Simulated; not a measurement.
# Zr_Mg (−1) in a 72-atom cell of MgF2 (P4_2/mnm), part 2 of 2

How does the lattice of MgF2 (P4_2/mnm) respond to Zr_Mg at charge −1, and which states lie at the filling edge? The model is a cell of 72 host atoms with 1 Mg taken out and 1 Zr put in.

Plane-wave PAW DFT, PBEsol; relaxation and single points of a defect supercell at fixed charge in a uniform background.

So far: Set-up; Relaxing the atoms, PBEsol.

In doubt: warnings of the run leave room for a lower electronic state (step 2), so energies may not be the lowest and differences between runs may mislead.

## Step 2: Relaxing the atoms, PBEsol (continued)

Level of this step: plane-wave PAW DFT, PBEsol; relaxation of all atoms of a defect supercell at fixed charge in a uniform background; PAW set soft_1.

Step by step:

| step | energy less that of the first step (eV) | largest force component (eV/Å) |
| --- | --- | --- |
| 1 | 0.0000 | 2.6507 |
| 2 | -1.6443 | 1.1292 |
| 3 | -2.3439 | 0.4029 |
| 4 | -2.4264 | 0.1894 |
| 5 | -2.4076 | 0.1948 |
| 6 | -2.4484 | 0.1916 |
| 7 | -2.4605 | 0.1177 |
| 8 | -2.4360 | 0.2863 |
| 9 | -2.4638 | 0.0433 |
| 10 | -2.4696 | 0.0313 |
| 11 | -2.4662 | 0.1420 |
| 12 | -2.4703 | 0.0103 |

Relaxation steps 5, 8, 11 were tried and not accepted.

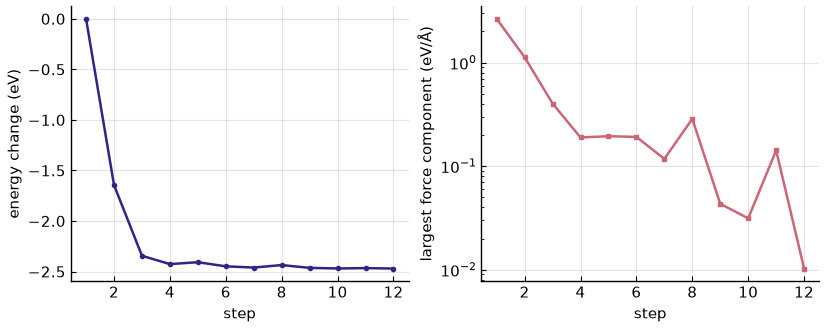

Energy and largest force along the relaxation.

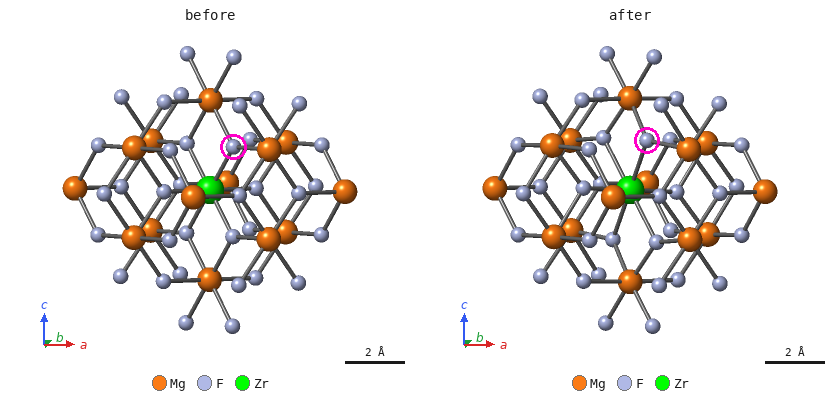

Before and after: the atoms that start within 5 Å of the centre. F54, which moves most, is ringed if it is among them.

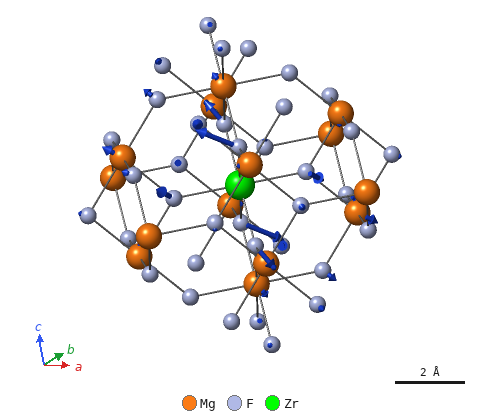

Displacements in the relaxation from the typed sites near the centre, exaggerated, the mean shift taken out; the longest in the cell stands for 0.41 Å.

The atoms that moved most (Å, from the sites as typed, ahead of the random displacement, the mean shift of all atoms taken out):

| atom | dx | dy | dz | length |
| --- | --- | --- | --- | --- |
| F54 | -0.190 | -0.276 | 0.231 | 0.407 |
| F28 | 0.186 | 0.272 | -0.229 | 0.401 |
| F71 | -0.004 | 0.191 | -0.136 | 0.234 |
| F15 | 0.003 | -0.188 | 0.135 | 0.232 |
| F48 | 0.116 | 0.043 | -0.193 | 0.229 |
| F34 | -0.115 | -0.043 | 0.192 | 0.228 |
| Mg61 | 0.061 | 0.083 | -0.086 | 0.135 |
| Mg13 | -0.061 | -0.083 | 0.086 | 0.134 |

The largest force component ends at 0.0103 eV/Å, within the tolerance of 0.02 eV/Å. The energy fell by 2.47 eV, counted from the randomly displaced start.

Neighbours of Zr68 at the end:

| atom | distance (Å) |
| --- | --- |
| F71 | 2.131 |
| F15 | 2.132 |
| F48 | 2.187 |
| F34 | 2.187 |
| F54 | 2.244 |
| F28 | 2.244 |
| Mg56 | 3.134 |
| Mg62 | 3.135 |

## Step 3: Levels and charges at this geometry

The relaxed structure is kept and the sampling changed to a 2×2×2 shifted mesh. This run also reports how far each state near the gap is spread, and the spin density at the nuclei.

The sampling is now a 2×2×2 shifted mesh.

Contents of qm1_M1.point/input.yaml:

```yaml
crystal:
  checkpoint: "../qm1_M1.relax.run"
  host: checkpoint
total_charge: -1
basis:
  ecutwfc: 420
  xc_grid: 2
hamiltonian:
  xc: pbesol
  pseudopotentials: { kind: paw, paw: { folder: soft_1 }, xc_functional: pbe }
kpoints:
  mp_grid: { grid: [2, 2, 2], shift: [0.5, 0.5, 0.5] }
magnetization:
  spin_polarized: true
  initial_magnetization: 1
  spin_locking: { lock_magnetization: hard }
scf:
  occupations: { method: fermi_dirac, width: 0.01 }
  max_iter: 80
output:
  forces: true
  eigenvalues: true
  charged_corrections:
    epsilon: [2.03, 2.03, 2.06]
    static_epsilon: [5.73, 5.73, 4.84]
    defect_position: [0.5, 0.5, 0.666667]
  eigenstates: { localisation: true }
  populations: true
  efg: {}
checkpoint:
  read: "../qm1_M1.relax.run"
  write: "../qm1_M1.point.run"
  compress: false
  write_wavefunctions: false
  write_every: 100000
```

On the command line:

```
$ dft run input.yaml --threads 4 --pin off --max-ram 15073MiB --backend cpu --events-out ev --progress --plain --runs-dir out
```

Numbers of over 12 decimals in the logs are rounded to 6 here.

Log:

```text
[...]
crystal.checkpoint: the structure is that of <dir>, a `relax` run, at its step 12: its result, under pbesol at a charge of -1 e; 72 atoms read, 0 with a starting moment; crystal.structure_sha256 for this input is
Zr: output.efg is read without spin–orbit coupling, which moves field gradients at and beside such atoms by some per cent and up to a factor of two; PAW files take it under magnetization.noncollinear and magnetization.spin_orbit
[...]
Crystal: 72 atoms, lattice volume = 791.292 Å³
Basis set: ecut = 420 eV, 15483 PW (Γ), exchange–correlation on 128×128×128 points (8 copies of the dense FFT grid, shifted against one another)
Bands: 362, of which v1, the nominal top of the filled ones, is band 290 counted from 1 (289 counted from 0)
Symmetry: 1 space group operations
[...]
k-points: 4 of 8 (time reversal used)
[...]
Stability of the state it starts from, as read at its close in the collinear treatment: not read negative (Ritz values of 1 − χ₀K, real part plus size of imaginary part, from 0.22 to 0.40, by its mixing steps under no symmetry); [...]
Starting moments: Σ|m| = 1 μB on 72 of 72 sites; this step starts from the density that it was given
[...]
iter 1 solved again at ethr=8.18e-8 eV; its pass at ethr=3.10e-3 eV (dr2=4.74e-4 eV) is discarded
[...]
SCF iter  10: F=-86633.226696 eV  HF=-86633.226696 eV  |F-HF|=5.09e-10  |Δ(HF+E_count)|=   2.87e-8  Δρ=3.18e-7 (↑3.18e-7 ↓3.14e-7)  dr2=9.72e-10  dr2_m=4.00e-10  M=1.000 μB ∫|m|=2.137 μB  ethr=1.22e-12  ⟨swp⟩=5.0  Hψ=10614  notcnv=0
SCF 1 converged in 10 iterations: F = -86633.226696 eV  dr2 = 9.72e-10
[...]
SCF converged after 10 iterations
[...]
Magnetization: 1.0000 μB (290.0000 up, 289.0000 down)
Absolute magnetization: 2.1453 μB (∫|ρ↑−ρ↓|, with the PAW one-centre terms)
[...]
Per-site moments (μB) at R_I (Å): [(-0.00180107, 0.806374), (-0.00192881, 0.813306), (-0.00129322, 0.806374), [... 69 left out ...]
Free energy (F): -86633.226696 eV
[...]
Internal energy: -86633.226696 eV  (E = F + TS)
E sigma→0 (E₀):  -86633.226696 eV
Fermi energy:    9.786457 (↑ 9.524387, ↓ 10.072928) eV
[...]
--- Forces (eV/Å), atoms counted from 1 ---
  atom   1  Mg    -0.00014083     0.00164444     0.00023113
  atom   2  Mg     0.00109901     0.00002406     0.00273077
  [... 12 atoms left out ...]
  atom  15  F     -0.00390737    -0.01309726     0.01220909
  [... 12 atoms left out ...]
  atom  28  F      0.00038246     0.01508143     0.00993504
  [... 5 atoms left out ...]
  atom  34  F     -0.00610765    -0.00017297    -0.02550966
  [... 13 atoms left out ...]
  atom  48  F      0.00643725    -0.00071385     0.02578623
  [... 4 atoms left out ...]
  atom  53  F      0.00365135     0.00883821     0.00346452
  atom  54  F      0.00197006    -0.01548823    -0.01119169
  [... 1 atom left out ...]
  atom  56  Mg     0.00260867     0.00102373    -0.01071520
  [... 5 atoms left out ...]
  atom  62  Mg    -0.00178167    -0.00271258     0.00949787
  [... 5 atoms left out ...]
  atom  68  Zr    -0.00023408    -0.00174314     0.00227145
  [... 2 atoms left out ...]
  atom  71  F      0.00156713     0.01257493    -0.01376397
  [... 1 atom left out ...]
  max |Σ_I F_I| component: 7.62e-7 eV/Å
--- PAW observables at the nuclei: V_zz in 10²¹ V/m², potentials from the cell's mean, atoms counted from 1 ---
  [... 28 lines on atoms farther from the defect left out ...]
  atom  15  F  V_zz =    -4.000362   η = 0.4483   by run symmetry: allowed
            electrostatic potential = -735.505121 V   contact ρ = 3115.604103 e/Å³   contact ρ_s (e/Å³): all electrons -0.266981, valence -0.256602
  [... 24 lines on atoms farther from the defect left out ...]
  atom  28  F  V_zz =    -5.027552   η = 0.4951   by run symmetry: allowed
[...]
atom  34  F  V_zz =    -3.983343   η = 0.6301   by run symmetry: allowed
[...]
atom  48  F  V_zz =    -3.973095   η = 0.6236   by run symmetry: allowed
[...]
atom  53  F  V_zz =    -4.827934   η = 0.3759   by run symmetry: allowed
[...]
atom  54  F  V_zz =    -5.019922   η = 0.4915   by run symmetry: allowed
[...]
atom  56  Mg V_zz =    +0.575156   η = 0.6470   by run symmetry: allowed
[...]
atom  62  Mg V_zz =    +0.574731   η = 0.6410   by run symmetry: allowed
[...]
atom  68  Zr V_zz =    -8.145253   η = 0.7303   by run symmetry: allowed
[...]
atom  71  F  V_zz =    -3.995735   η = 0.4518   by run symmetry: allowed
[...]
F Makov-Payne    = n/a  (the rows are of the electrons' constant alone; dft place-levels tells what screens the charge)
[...]
--- Band table (eV; the first three rows and the last of 8) ---
[...]
[... further k-points left out ...]
--- Löwdin populations: 72 sites ---
  site symbol       q [e]    m [muB]
     0     Mg      8.3679    -0.0170
     1     Mg      8.3636    -0.0163
  [... 12 atoms left out ...]
    14      F      7.6382     0.0039
  [... 12 atoms left out ...]
    27      F      7.6731     0.0121
  [... 5 atoms left out ...]
    33      F      7.6532     0.0064
  [... 13 atoms left out ...]
    47      F      7.6531     0.0064
  [... 4 atoms left out ...]
    52      F      7.7769    -0.0018
    53      F      7.6727     0.0122
  [... 1 atom left out ...]
    55     Mg      8.3790    -0.0152
  [... 5 atoms left out ...]
    61     Mg      8.3787    -0.0152
  [... 5 atoms left out ...]
    67     Zr     11.2645     1.5017
  [... 2 atoms left out ...]
    70      F      7.6380     0.0039
  [... 1 atom left out ...]
  spilling = 0.004288 (of n_electrons = 579.000000)
```

It took 4.5 min on 4 threads of Arm Neoverse V1, shared host; peak memory 5.4 GiB; 18 min of CPU time.

In the SCF lines HF is the Harris–Foulkes energy and dr2 the Hartree energy of the density residual, in eV; the loop may stop once dr2 is under the threshold and the program's other checks hold. Hψ counts applications of the Hamiltonian.

Under PBEsol at a 2×2×2 shifted mesh the largest force component on this structure is 0.03 eV/Å.

States next to the filling edge at the first k-point, on the run's own zero (eigenstates.tsv). The participation number counts the atoms that a state is spread over, of 72; bands count from 0.

| spin | band | energy (eV) | occupation | participation | largest share on | share |
| --- | --- | --- | --- | --- | --- | --- |
| down | 283 | 2.092 | 1.00 | 32.6 | F51 | 0.06 |
| down | 284 | 2.131 | 1.00 | 29.1 | F27 | 0.08 |
| down | 285 | 2.163 | 1.00 | 27.4 | F41 | 0.08 |
| down | 286 | 2.197 | 1.00 | 17.0 | F3 | 0.14 |
| down | 287 | 2.358 | 1.00 | 40.1 | F3 | 0.05 |
| down | 288 | 9.766 | 1.00 | 40.2 | Zr68 | 0.11 |
| down | 289 | 10.378 | 0.00 | 2.4 | Zr68 | 0.63 |
| down | 290 | 10.479 | 0.00 | 5.0 | Zr68 | 0.44 |
| down | 291 | 10.692 | 0.00 | 2.8 | Zr68 | 0.59 |
| down | 292 | 11.080 | 0.00 | 54.4 | F35 | 0.03 |
| down | 293 | 11.271 | 0.00 | 54.4 | Zr68 | 0.04 |
| up | 284 | 2.133 | 1.00 | 29.7 | F27 | 0.08 |
| up | 285 | 2.165 | 1.00 | 26.3 | F41 | 0.09 |
| up | 286 | 2.194 | 1.00 | 16.6 | F3 | 0.15 |
| up | 287 | 2.359 | 1.00 | 40.4 | F3 | 0.04 |
| up | 288 | 9.106 | 1.00 | 2.8 | Zr68 | 0.58 |
| up | 289 | 9.247 | 1.00 | 2.8 | Zr68 | 0.58 |
| up | 290 | 9.805 | 0.00 | 2.1 | Zr68 | 0.68 |
| up | 291 | 10.047 | 0.00 | 37.3 | Zr68 | 0.12 |
| up | 292 | 11.074 | 0.00 | 53.4 | F51 | 0.04 |
| up | 293 | 11.176 | 0.00 | 39.2 | Zr68 | 0.10 |
| up | 294 | 11.299 | 0.00 | 60.0 | F65 | 0.03 |

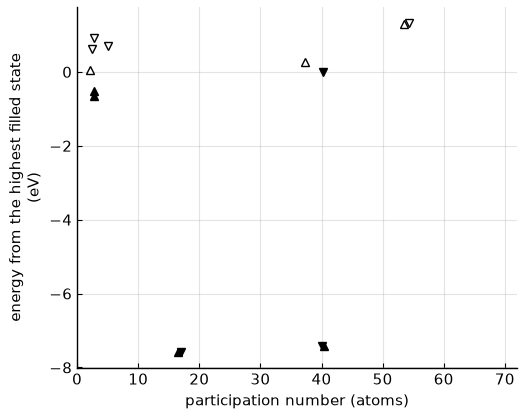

States next to the filling edge at the first k-point: energy against spread. Filled marks are occupied, open marks empty; triangles up and down are the spins.

Under PBEsol at the first k-point of a 2×2×2 shifted mesh, the highest filled state is spin down, spread over 40 of 72 atoms, and the lowest empty one, 0.04 eV above it, is spin up, spread over 2 of 72 atoms.

Valence electrons by atom (Löwdin), nearest atoms first, with the excess over far atoms of the same element, which can also hold differences between inequivalent host sites (the log counts sites from 0):

| atom | distance from the centre (Å) | electrons | excess |
| --- | --- | --- | --- |
| Zr68 | 0.00 | 11.264 | - |
| F71 | 2.13 | 7.638 | -0.142 |
| F15 | 2.13 | 7.638 | -0.142 |
| F34 | 2.19 | 7.653 | -0.127 |
| F48 | 2.19 | 7.653 | -0.127 |
| F54 | 2.24 | 7.673 | -0.107 |
| F28 | 2.25 | 7.673 | -0.107 |
| Mg56 | 3.13 | 8.379 | 0.011 |

The largest moments in the atoms' spheres: Zr68 0.60, F54 0.02, F28 0.02, F48 0.01, F34 0.01, F71 0.01 μB.

Isotropic hyperfine couplings from the contact spin densities (Fermi contact term with core polarisation, no dipolar part), the largest:

| atom | isotope | distance from the centre (Å) | contact spin density (e/Å³) | A (MHz) |
| --- | --- | --- | --- | --- |
| F70 | 19F | 4.12 | -0.391 | -243.8 |
| F12 | 19F | 4.12 | -0.390 | -243.1 |
| F64 | 19F | 4.14 | -0.359 | -224.0 |
| F18 | 19F | 4.14 | -0.358 | -223.5 |
| F51 | 19F | 3.57 | -0.345 | -214.9 |
| F35 | 19F | 3.57 | -0.345 | -214.9 |
| F53 | 19F | 3.54 | -0.332 | -206.9 |
| F33 | 19F | 3.54 | -0.332 | -206.7 |
| F72 | 19F | 4.12 | -0.321 | -200.1 |
| F10 | 19F | 4.12 | -0.321 | -200.1 |

From the caveats of place-levels on the PBEsol run of this state at a 2×2×2 shifted mesh, each cut to its opening words:

- charge −1 (1 μB): it parts from the run at its places by a charge that spreads by about 2.6 Å along one vector (1.6 Å or more is wide), by its potential at epsilon [2.03, 2.03, [...]
- charge −1 (1 μB): a band-filling correction moves a carrier to the host's band edge, which changes its energy by -0.698 eV
- charge −1 (1 μB): its displacements don't fall off away from the defect: farther atoms stand 0.028 Å off the host's places

## Step 4: Outcome

```yaml
charge: −1
total_moment: 1.00 μB, locked in the input
energy_gained_in_the_first_finished_relaxation_of_this_state_as_set_up: 2.47 eV, from the randomly displaced start
largest_displacement_from_the_ideal_sites: 0.41 Å
neighbours_of_zr68: F 2.13, F 2.13, F 2.19, F 2.19, F 2.24, F 2.24 Å
move_of_zr68_off_its_site: 0.00 Å
highest_filled_state_at_the_first_k_point: spin down, spread over 40 of 72 atoms
lowest_empty_state_at_the_first_k_point: 0.04 eV above it, spin up, spread over 2 of 72 atoms
```

In words: At charge −1 the cell relaxes by 2.47 eV from its start (a figure that depends in part on that start) in its first finished relaxation; after the last one (PBEsol) atoms stand up to 0.41 Å from the ideal sites; at the first k-point the highest filled state is spread over 40 of 72 atoms and the lowest empty one lies 0.04 eV above it. place-levels (PBEsol) holds charge −1 at 1 μB, and puts (0/−1) at 6.99 eV (with band filling) above the valence top, with a gap of 6.89 eV. The energy fell by 2.470 eV from the randomly displaced start; against the sites as typed, F54 ends farthest off, by 0.41 Å, once the mean shift is taken out. Against a neutral run at the same places, place-levels reads the difference in charge as wide (2.59 Å where it is widest against the cell, wide from 1.61 Å); the carrier so read can be that of either run. Under PBEsol at a 2×2×2 shifted mesh, the place-levels run that reads this state adds a band-filling term of -0.70 eV, which it does where it finds carriers beyond a band edge of the host. What this leaves open: PBEsol makes the gap too small and tends to spread out bound carriers.

[Logs are printed without paths, hosts, clocks, repeated set-up lines and the standing remarks that a program may print on its own settings, such as how far it seeks lower states.]

[Hosts, paths, dates, database ids (printed as entryN), source tags and the programs' standing remarks are cut or masked in the printed files.]

[A defect's name tells the site on which it was built; relaxed atoms can leave that site.]

[For some hosts the program warned that the k-mesh of the response run may be too coarse for force constants and the static dielectric constant; such warnings are not shown here.]
